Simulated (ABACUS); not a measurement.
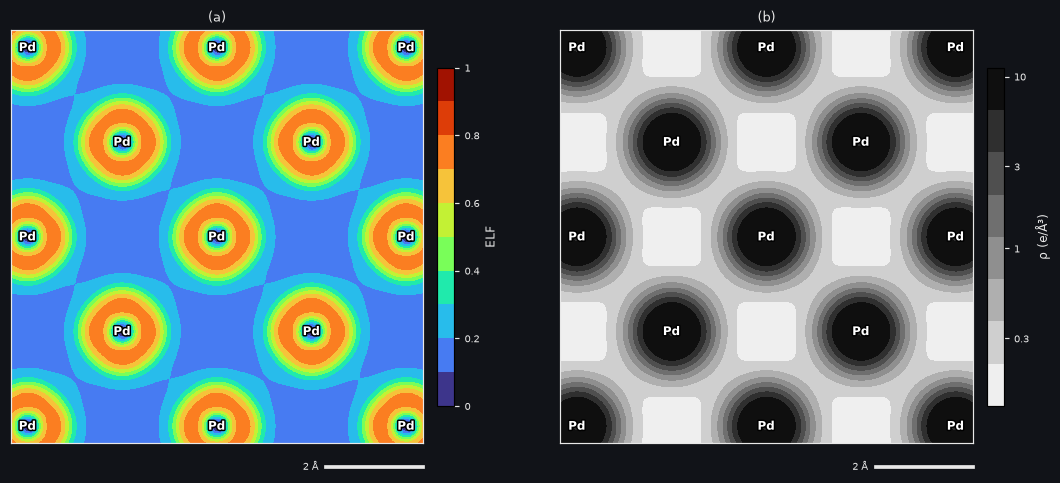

*Pd. (a) ELF; (b) valence charge density (pseudo) on the (001) plane of the conventional cell.*

Space group Fm-3m.

Level of theory: ABACUS Kohn-Sham DFT of a periodic cell, BP86, SPMS ONCV 1.0 PBE in ABACUS 3.10.1.

The density is the valence pseudo-density of a pseudopotential calculation; it isn't the true density close to the nuclei.

Q: Read the bonding off the picture.

A: Atoms in the plane: Pd. Pd–Pd (2.75 Å): the density is about 0.3 e/Å³ at the midpoint; the ELF is about 0.20 at the midpoint (no localised pair shows between them). Between the atoms the lowest density in this plane is 0.12 e/Å³. The features right at Pd lie inside the core regions, where the map follows smoothed inner orbitals and isn't to be read closely.

Time and hardware: the BP86 band structure behind this took 11 s of wall time on 4 MPI ranks of Intel Xeon Platinum 8259CL (Skylake/Cascade Lake). The command was `OMP_NUM_THREADS=1 mpirun -np 4 abacus > log`. The host was shared with other jobs, which can slow a run.
